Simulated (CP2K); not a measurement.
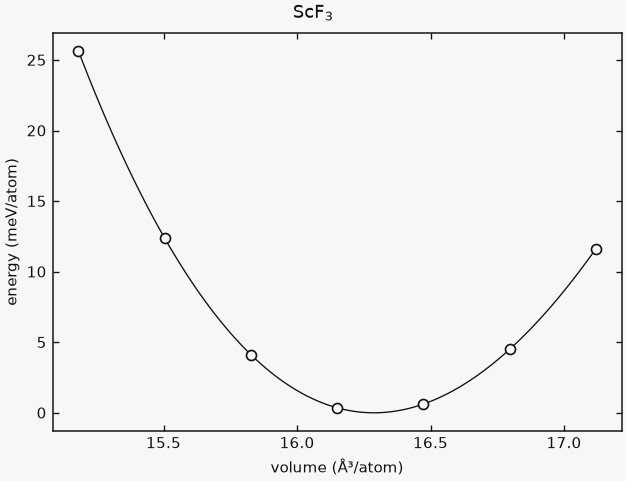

The figure shows the energy against volume for ScF₃, space group Pm-3m (No. 221).

The given structure:
```yaml
crystal:
  lattice:
    - [4.01245, 0.00000, 0.00000]
    - [0.00000, 4.01245, 0.00000]
    - [0.00000, 0.00000, 4.01245]
  atoms:
    - { symbol: Sc, position: [0.00000, 0.00000, 0.00000] }
    - { symbol: F, position: [0.00000, 0.00000, 0.50000] }
    - { symbol: F, position: [0.00000, 0.50000, 0.00000] }
    - { symbol: F, position: [0.50000, 0.00000, 0.00000] }
```

Calculation (CP2K 2026.2): DFT in Gaussian orbitals with a plane-wave density, no spin polarisation; energies at scaled volumes of the given cell, shape and fractions fixed, counted from the fit's minimum, third-order Birch-Murnaghan fit. Level: PBEsol.

- k mesh: 7×7×7
- occupations: Fermi–Dirac
- smearing width: 0.1 eV
- potentials: GTH PBE with UZH TZVP basis
- density cutoff: 10200 eV
- program settings: ngrids 4, basis sets Sc TZVP-MOLOPT-PBE-GTH-q11, basis sets F TZVP-MOLOPT-PBE-GTH-q7, cutoff ry 750 Ry, rel cutoff ry 60 Ry

From this curve and the settings, what does the calculation give for the pressure at the same points?

The pressure falls from 7.91 GPa at volume 15.18 Å³/atom to −4.28 GPa at 17.12 Å³/atom, and changes sign near 16.29 Å³/atom.

| volume (Å³/atom) | pressure (GPa) |
| --- | --- |
| 15.18 | 7.91 |
| 15.50 | 5.29 |
| 15.83 | 2.94 |
| 16.15 | 0.83 |
| 16.47 | −1.06 |
| 16.80 | −2.76 |
| 17.12 | −4.28 |

Timing: the PBEsol equation of state behind this (4 atoms in its input) took 3.9 min of wall time on 2 threads of Arm Neoverse V1. The host was shared, so the time is rough.
